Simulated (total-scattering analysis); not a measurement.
# Structure factor of liquid (K₀.₅₉,Li₀.₄₁)I

1000 atoms of liquid (K₀.₅₉,Li₀.₄₁)I at 1200 K were simulated by classical molecular dynamics, Lennard-Jones and Coulomb ion parameters for SPC/E (Joung and Cheatham, J. Phys. Chem. B 112, 9020 (2008)), full charges. The density is 2.08 g/cm³. All curves are averages over 8.0 ps. How it was made: 1000 atoms placed at random at 2.62 g/cm³, melted at 1800 K for 8 ps, cooled at 100 K/ps. Whether it lies above its melting point isn't tested.

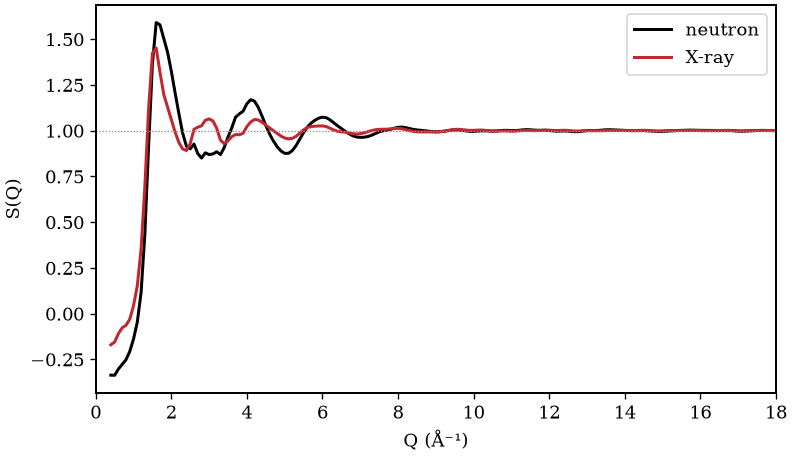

The X-ray curve is highest at Q = 1.56 Å⁻¹ (S ≈ 1.5), the neutron curve at 1.64 Å⁻¹ (S ≈ 1.6). The two differ because they weigh the pairs of atoms differently: Li–I counts for 3 % with X-rays (at Q = 0, by the numbers of electrons) and −19 % with neutrons, K–I for 28 % and 52 %. Li scatters neutrons with a negative length, so its pairs with other elements enter the neutron curve upside down. A peak at 1.56 Å⁻¹, the first clear one of the X-ray curve, means a repeat length of 2π/1.56 = 4.03 Å. S(Q) may fall below zero in this (Faber–Ziman) form, because a smooth part from the difference between the atoms, ⟨f²⟩ − ⟨f⟩², is taken off first.

| pair | share for X-rays at Q = 0 (%) | share for neutrons (%) |
| --- | --- | --- |
| I–I | 65.6 | 63.0 |
| K–I | 27.7 | 51.6 |
| Li–I | 3.0 | −18.9 |
| K–K | 2.9 | 10.6 |
| K–Li | 0.6 | −7.7 |
| Li–Li | 0.0 | 1.4 |

Run time: 1.8 min on 1 thread of Arm Neoverse V1, shared host (LAMMPS, dynamics of 29145 steps in all, K59Li41I100, 1000 atoms).
